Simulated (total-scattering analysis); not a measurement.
# Li⁺ PF₆⁻ in diethyl carbonate and 1,3-dioxolane: structure factor

Li⁺ PF₆⁻ in diethyl carbonate and 1,3-dioxolane at 300 K, in a periodic box of 800 atoms; classical molecular dynamics, stiff harmonic cages for PF₆ and BF₄ with UFF radii; Joung-Cheatham ions (J. Phys. Chem. B 112, 9020 (2008)); MMFF94 bonds, angles, torsions, charges and radii (Halgren, J. Comput. Chem. 17, 490 (1996)) in harmonic and 12-6 forms; charges of ions scaled by 0.8. The density is 1.34 g/cm³ at fixed volume. All curves are averages over 8.0 ps.

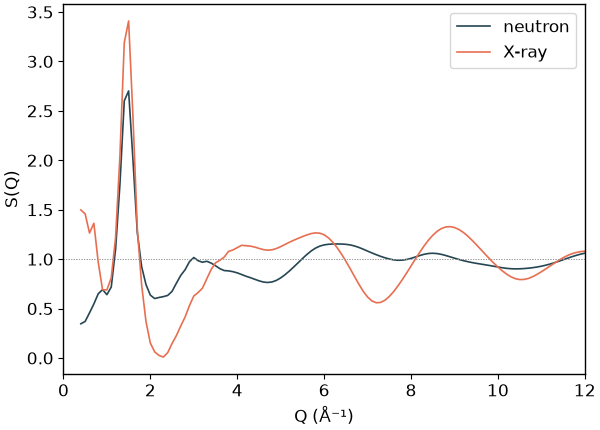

The X-ray curve is highest at Q = 1.46 Å⁻¹ (S ≈ 3.5), the neutron curve at 1.46 Å⁻¹ (S ≈ 2.8). The two differ because they weigh the pairs of atoms differently: O–F counts for 14 % with X-rays (at Q = 0, by the numbers of electrons) and 4 % with neutrons, H–H for 1 % and 21 %. For neutrons all hydrogen is taken as deuterium. A peak at 1.46 Å⁻¹, the first clear one of the X-ray curve, means a repeat length of 2π/1.46 = 4.30 Å. Towards small Q the X-ray curve rises again, to 1.5 at 0.4 Å⁻¹. Seen by X-rays, the sample isn't even over distances of 16 Å and more, which a box of this size shows only roughly.

Measured cost: 2.4 min on 1 thread of Arm Neoverse V1, shared host (LAMMPS, dynamics of 48300 steps in all, Li3P3H42C21O13F18, 800 atoms).

[The MMFF94 radii named for the starting cell were scaled by 0.96; in molecules described by MMFF94, hydrogen bound to N, O or S took a small fixed 12-6 site in their place.]
